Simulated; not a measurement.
Run report: Si$_{2}$H$_{3}$Cl$_{3}$, single-point calculation

System: Si$_{2}$H$_{3}$Cl$_{3}$.
Method: RKS r2SCAN-D4/def2-TZVPP.

The geometry comes from this level: PBE0-D4/def2-TZVP.

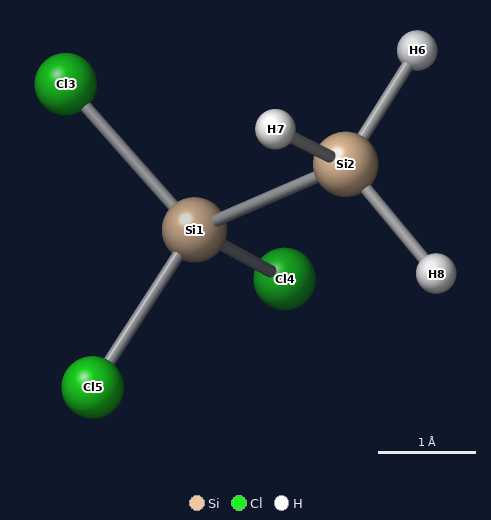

The structure as given in the input (ball-and-stick view, seen at a tilt; atoms are numbered from 1 in the order of the input).

## Input
```yaml
crystal:
  periodic: [false, false, false]
  atoms:
    - {symbol: Si, position_ang: [-1.484264, 0.095035, -0.728982]}
    - {symbol: Si, position_ang: [0.058628, -1.650932, -0.684395]}
    - {symbol: Cl, position_ang: [-1.380211, 1.194168, 0.990420]}
    - {symbol: Cl, position_ang: [-1.119042, 1.340913, -2.306848]}
    - {symbol: Cl, position_ang: [-3.387108, -0.626751, -0.911841]}
    - {symbol: H, position_ang: [1.420019, -1.073212, -0.557812]}
    - {symbol: H, position_ang: [-0.245321, -2.519545, 0.480208]}
    - {symbol: H, position_ang: [-0.062062, -2.419295, -1.948602]}
basis:
  gaussian: {orbitals: def2-TZVPP}
hamiltonian: {xc: r2scan, dispersion: d4}
```

Run on 4 CPU threads, shared host.

Launched with:
```bash
dft run in.yaml --threads 4 --pin off --events-out ev --progress --plain --max-ram 66560MiB --backend cpu
```

## The program's output
```
Functional definition: r2SCAN
  name "r2SCAN"
  cite "Furness, Kaplan, Ning, Perdew & Sun, J. Phys. Chem. Lett. 11, 8208 (2020) doi:10.1021/acs.jpclett.0c02405"
  cite "Furness, Kaplan, Ning, Perdew & Sun, J. Phys. Chem. Lett. 11, 9248 (2020) doi:10.1021/acs.jpclett.0c03077"
  parent r2scan
  parameter k0 = 0.174
  parameter k1 = 0.065
  parameter a1 = 4.9479
  exchange = r2scan_x(k0 = k0, k1 = k1, a1 = a1)
  correlation = r2scan_c
1635 factors; their error is unknown
mean field evaluation 1: about -53373.2348 eV, gradient 2.0e1 eV
mean field evaluation 2: about -53373.6851 eV, gradient 1.7e1 eV
mean field evaluation 4: about -53374.2794 eV, gradient 2.2e0 eV
mean field evaluation 8: about -53374.2869 eV, gradient 5.3e-2 eV
mean field evaluation 16: about -53374.2310 eV, gradient 4.0e-5 eV
mean field -53374.23097914 eV, -1961.4668101301 hartree, gradient 4.0e-5 eV, S^2 0.000000; 0 other end points of the search recorded, 0 dependent functions left out
reference -53374.23099165 eV, -1961.4668105901 hartree; 41, 41 occupied and 211, 211 virtual orbitals, 1635 factors
Total energy: -53374.30507300 eV, -1961.4695330295 hartree
```

## Results in brief

- outcome: converged
- total energy: −53374.3051 eV
- mean-field energy: −53374.2310 eV
- dispersion energy: −0.0741 eV
- SCF solution under orbital rotations: stable
- wall time: 3.2 s (CPU time 11 s)
- peak memory: 0.96 GiB

Hardware used: 4 threads of AMD EPYC 7R13. The machine was shared with other jobs. The program was a development build.
